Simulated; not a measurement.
# AlC (doublet): one geometry, many settings

What do other methods and options give for AlC (doublet) at this geometry, and how long do they take?

Method: the settings change from run to run; program: unnamed code, Gaussian basis.

11 further runs of the same task are left out: 4 that didn't finish, 7 set aside as unsound or not needed.

### Step 1. What is computed

The geometry is a PBE0/def2-TZVP stationary point (not a proven minimum).

2 atoms, charge 0, spin multiplicity 2.

Atoms are counted from 1 here; the program's logs count them from 0.

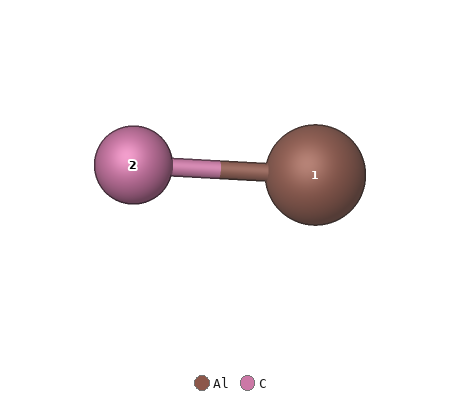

The geometry (aluminium brown, carbon pink); atoms are numbered from 1 in the order of the file.

### Step 2. CCSDT(Q)/B on ROHF/def2-SVPD

in.yaml

```yaml
crystal:
  periodic: [false, false, false]
  atoms:
    - {symbol: Al, position_ang: [0.000000, 0.000000, 0.000000]}
    - {symbol: C, position_ang: [0.000000, 0.000000, 1.955903]}
basis:
  gaussian: {orbitals: def2-SVPD}
magnetization: {spin_polarized: false, initial_magnetization: 1}
correlation: {method: ccsdt_q_b, electrons: outside_noble_gas}
accuracy: high
```

The run is started by

```
> dft run in.yaml --threads 1 --pin off --events-out ev --progress --plain --max-ram 2393MiB
```

The log of the run, cut to the lines that bear on the results:

```text
Functional definition: HF
  name "HF"
  cite "Fock, Z. Phys. 61, 126 (1930) doi:10.1007/BF01340294"
  parent pbe
[...]
767 factors; integrals over basis functions are off by at most 3.3e-9 eV
[...]
mean field -7604.32342280 eV, -279.4537313925 hartree, gradient 1.4e-8 eV, S^2 0.750000; 16 other end points of the search recorded, 0 dependent functions left out
[...]
determinant -7604.32342280 eV, -279.4537313925 hartree, with singles and doubles -7608.59933982 eV, -279.6108684447 hartree
determinant -7603.93557456 eV, -279.4394782323 hartree, with singles and doubles -7608.60141265 eV, -279.6109446196 hartree
determinant -7603.46086787 eV, -279.4220330833 hartree, with singles and doubles -7608.77442343 eV, -279.6173026484 hartree
determinant -7604.32342280 eV, -279.4537313925 hartree, with singles and doubles -7608.59426968 eV, -279.6106821204 hartree
determinant -7603.93557456 eV, -279.4394782323 hartree, with singles and doubles -7608.59284749 eV, -279.6106298559 hartree
determinant -7603.46086787 eV, -279.4220330833 hartree, with singles and doubles -7608.79312085 eV, -279.6179897660 hartree
[...]
unrestricted determinant -7605.68371301 eV, -279.5037211356 hartree, S^2 1.9606
6 core orbitals not correlated: weight in the atoms' cores, before any rotation towards them, 1.000 or more for the frozen orbitals, at most 0.000 for the correlated occupied ones
reference -7603.46086787 eV, -279.4220330833 hartree; 4, 3 occupied and 34, 35 virtual orbitals, 767 factors
second order -4.07573008 eV of doubles, -0.06224700 eV of singles
cycle   1  -4.59437001 eV  change   -4.6e-1 eV  update   1.5e-1
[...]
cycle  64  -5.83234757 eV  change  -3.2e-10 eV  update  6.5e-10
perturbative correction -0.07307615 eV, -0.0026854988 hartree
Total energy: -7609.36629158 eV, -279.6390534019 hartree
```

Run time: 53 s. Hardware: 1 thread of Arm Neoverse N1, shared host; peak memory 0.28 GiB.

From the report: correlation -5.9054 eV; T1 0.113; largest double amplitude 0.24.

### Step 3. BCCD on UHF/STO-3G

in.yaml

```yaml
crystal:
  periodic: [false, false, false]
  atoms:
    - {symbol: Al, position_ang: [0.000000, 0.000000, 0.000000]}
    - {symbol: C, position_ang: [0.000000, 0.000000, 1.955903]}
basis:
  gaussian: {orbitals: STO-3G}
magnetization: {spin_polarized: true, initial_magnetization: 1}
correlation: {method: bccd, electrons: outside_noble_gas}
accuracy: high
output: {forces: true}
```

Same command.

The log of the run, cut to the lines that bear on the results:

```text
Functional definition: HF
  name "HF"
  cite "Fock, Z. Phys. 61, 126 (1930) doi:10.1007/BF01340294"
  parent pbe
[...]
224 factors; integrals over basis functions are off by at most 6.8e-9 eV
[...]
mean field -7515.11560879 eV, -276.1754046948 hartree, gradient 9.0e-9 eV, S^2 1.800533; 20 other end points of the search recorded, 0 dependent functions left out
determinant -7515.11560879 eV, -276.1754046948 hartree, with singles and doubles -7516.92247763 eV, -276.2418058998 hartree
determinant -7515.02404988 eV, -276.1720399667 hartree, with singles and doubles -7517.09304427 eV, -276.2480741082 hartree
determinant -7514.81335020 eV, -276.1642968964 hartree, with singles and doubles -7517.02966639 eV, -276.2457450142 hartree
determinant -7513.78483181 eV, -276.1264995427 hartree, with singles and doubles -7515.43010746 eV, -276.1869623078 hartree
[...]
determinant -7512.00403278 eV, -276.0610563854 hartree, with singles and doubles -7515.73008869 eV, -276.1979864144 hartree
6 core orbitals not correlated: weight in the atoms' cores, before any rotation towards them, 1.000 or more for the frozen orbitals, at most 0.000 for the correlated occupied ones
reference -7515.11560879 eV, -276.1754046948 hartree; 4, 3 occupied and 4, 5 virtual orbitals, 224 factors
second order -0.81608944 eV of doubles, -0.00000000 eV of singles
cycle   1  -2.42204815 eV  change   -1.5e-2 eV  update   6.4e-2
[...]
cycle  67  -2.40969424 eV  change  -5.7e-10 eV  update  1.3e-10
WARN: the results are in doubt because among natural orbitals full CI differs from the method by +1.459 eV
[...]
Total energy: -7517.52530303 eV, -276.2639593246 hartree
Atom 0 at     0.000000     0.000000     0.000000 Å, force    -0.000000    -0.000000     1.094741 eV/Å
Atom 1 at     0.000000     0.000000     1.955903 Å, force     0.000000     0.000000    -1.094741 eV/Å
Dipole moment:     0.002778    -0.000000    -0.436096 e Å
In doubt: among natural orbitals full CI differs from the method by +1.459 eV
```

Wall time 3.2 s (1 thread of Arm Neoverse N1, shared host).

From the report: ⟨S²⟩ of the determinant 1.801 (pure doublet: 0.75); correlation -2.4097 eV; largest double amplitude 0.40. The determinant is far from a pure spin state, so its energy mixes those of several spin states (harmless only where they are near-degenerate, as at dissociation). Mind the lines of doubt at the end of the log.

### Step 4. BCCD on ROHF/aug-cc-pVDZ

in.yaml

```yaml
crystal:
  periodic: [false, false, false]
  atoms:
    - {symbol: Al, position_ang: [0.000000, 0.000000, 0.000000]}
    - {symbol: C, position_ang: [0.000000, 0.000000, 1.955903]}
basis:
  gaussian: {orbitals: aug-cc-pVDZ}
magnetization: {spin_polarized: false, initial_magnetization: 1}
correlation: {method: bccd, electrons: outside_noble_gas}
```

The command is unchanged.

The log of the run, cut to the lines that bear on the results:

```text
Functional definition: HF
  name "HF"
  cite "Fock, Z. Phys. 61, 126 (1930) doi:10.1007/BF01340294"
  parent pbe
[...]
513 factors; integrals over basis functions are off by at most 7.2e-4 eV
[...]
mean field -7607.54529050 eV, -279.5721328466 hartree, gradient 8.3e-7 eV, S^2 0.750000; 16 other end points of the search recorded, 0 dependent functions left out
[...]
determinant -7607.54529050 eV, -279.5721328466 hartree, with singles and doubles -7611.86631025 eV, -279.7309273932 hartree
determinant -7607.15550423 eV, -279.5578084652 hartree, with singles and doubles -7611.86764442 eV, -279.7309764233 hartree
determinant -7606.72989027 eV, -279.5421674408 hartree, with singles and doubles -7612.05732869 eV, -279.7379471916 hartree
determinant -7607.54529050 eV, -279.5721328466 hartree, with singles and doubles -7611.86233973 eV, -279.7307814794 hartree
determinant -7607.15550423 eV, -279.5578084652 hartree, with singles and doubles -7611.86733168 eV, -279.7309649304 hartree
determinant -7606.72989027 eV, -279.5421674408 hartree, with singles and doubles -7612.07037409 eV, -279.7384266010 hartree
unrestricted determinant -7608.90455347 eV, -279.6220848392 hartree, S^2 1.9600
6 core orbitals not correlated: weight in the atoms' cores, before any rotation towards them, 1.000 or more for the frozen orbitals, at most 0.000 for the correlated occupied ones
reference -7606.72989027 eV, -279.5421674408 hartree; 4, 3 occupied and 40, 41 virtual orbitals, 513 factors
second order -4.10105227 eV of doubles, -0.06231365 eV of singles
cycle   1  -5.18604769 eV  change    1.5e-1 eV  update   7.1e-2
[...]
cycle  22  -5.26519338 eV  change   -2.9e-6 eV  update   1.8e-6
WARN: the results are in doubt because among natural orbitals full CI differs from the method by -0.257 eV
Total energy: -7611.99508365 eV, -279.7356597286 hartree
In doubt: among natural orbitals full CI differs from the method by -0.257 eV
```

Wall time 15 s (1 thread of Arm Neoverse N1, shared host).

From the report: correlation -5.2652 eV; largest double amplitude 0.14. Mind the lines of doubt at the end of the log.

### Step 5. The runs in one table

 † marks a result that the program doubts.

| level | correlated | functions | energy (eV) | time |
| --- | --- | --- | --- | --- |
| CCSDT(Q)/B on ROHF/def2-SVPD | outside noble gas | 44 | -7609.3663 | 53 s |
| BCCD on UHF/STO-3G † | outside noble gas | 14 | -7517.5253 | 3.2 s |
| BCCD on ROHF/aug-cc-pVDZ † | outside noble gas | 50 | -7611.9951 | 15 s |

### Step 6. Results

```
quantity                               value
    runs                                   3
quickest         BCCD on UHF/STO-3G †, 3.2 s
 slowest  CCSDT(Q)/B on ROHF/def2-SVPD, 53 s
```

**Reading.** Total energies in different bases, with other cores or another treatment of relativity can't be set against each other. CCSDT(Q)/B on ROHF/def2-SVPD took 16 times as long as BCCD on UHF/STO-3G †; the jobs differ in more than the method.
